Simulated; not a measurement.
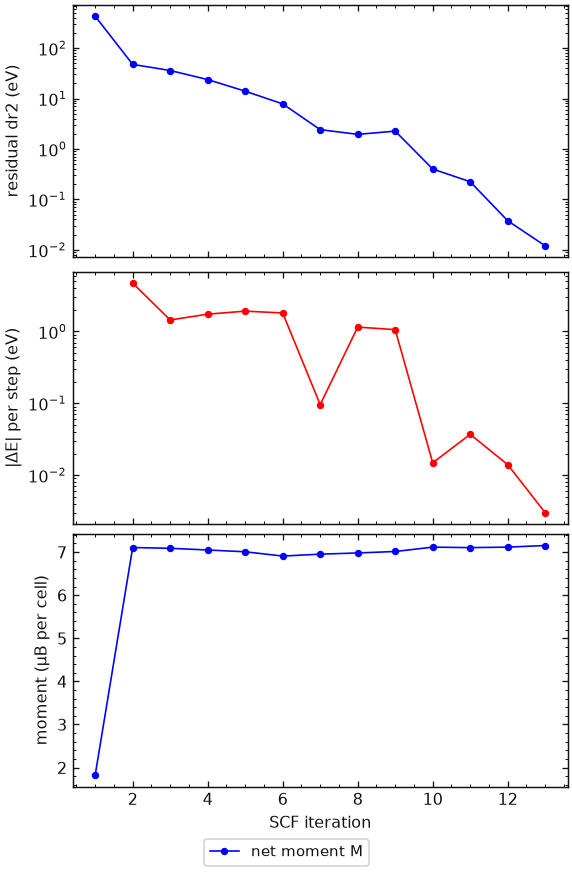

Plot: SCF iterations of a calculation: density residual dr2, step-to-step change of the Harris–Foulkes energy, magnetic moments. GdY4Ni10B10C5 (30 atoms in the cell); DFT PBE, scalar-relativistic, plane waves, PAW; cutoff 420 eV, 4×4×4 k-mesh, Gaussian smearing of 0.05 eV, collinear spins. dr2 is the charge part; the magnetisation has a residual of its own.

It was still iterating, at step 13, when the time limit ended it. The residual is still falling at the last step (down to 0.012). The program keeps the magnetisation out of the quasi-Newton mixer until iteration 7 and then restarts the mixer with it. From the first spectrum the program read the system as a metal and chose the Kerker preconditioner. The residual starts near 400 and ends near 0.01 eV. The net moment goes from 1.8 to 7.2 μB per cell, though in an unconverged run this needn't be final.

The PBE cell relaxation behind this (30 atoms in its input) was stopped at its time limit after 75 s of wall time on 8 threads of Arm Neoverse V2, with a peak memory of 4.3 GiB. The host was shared, so the time is rough. The program was a development build.
